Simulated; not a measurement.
# CuS₂ seen along its three axes

CuS₂ (space group Pnnm, No. 58), with a = 4.715 Å, b = 5.872 Å and c = 3.626 Å. The picture shows the structure after relaxing cell and atoms with PBE.

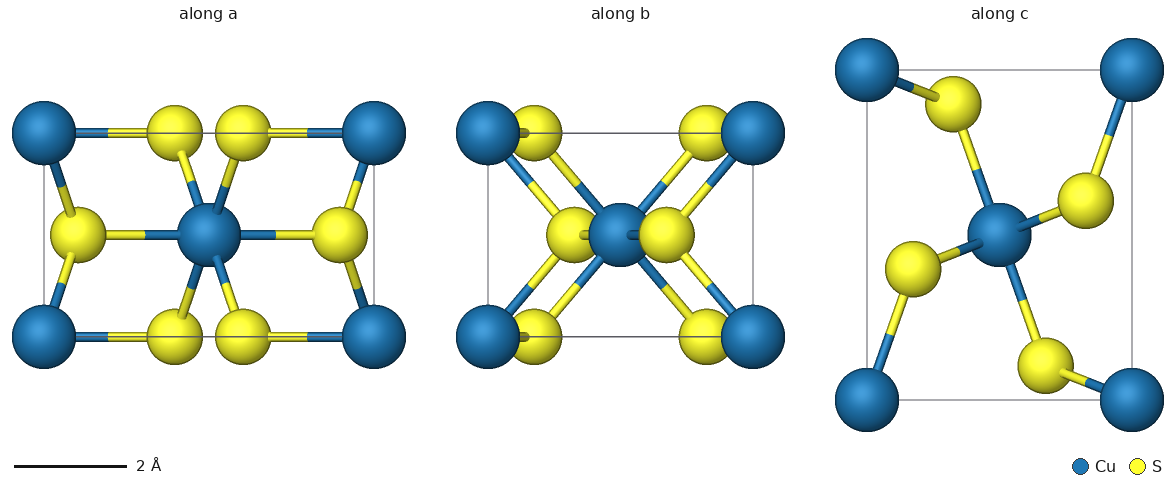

All three outlines are rectangles: b and c (5.87 by 3.63 Å) down a, a and c (4.72 by 3.63 Å) down b and a and b (4.72 by 5.87 Å) down c.

Atoms that lie behind one another merge in such a view: the 15 balls drawn show at 11 places down a, 11 places down b and 9 places down c.

The run says nothing on whether this crystal structure is the stable one.

Cost of the run (cell relaxation, PBE, CuS2, 6 atoms, k-mesh 8×7×11, cutoff 420 eV): 41 s of wall time on 1 thread of AMD EPYC 9R45 (Zen 5), shared host.
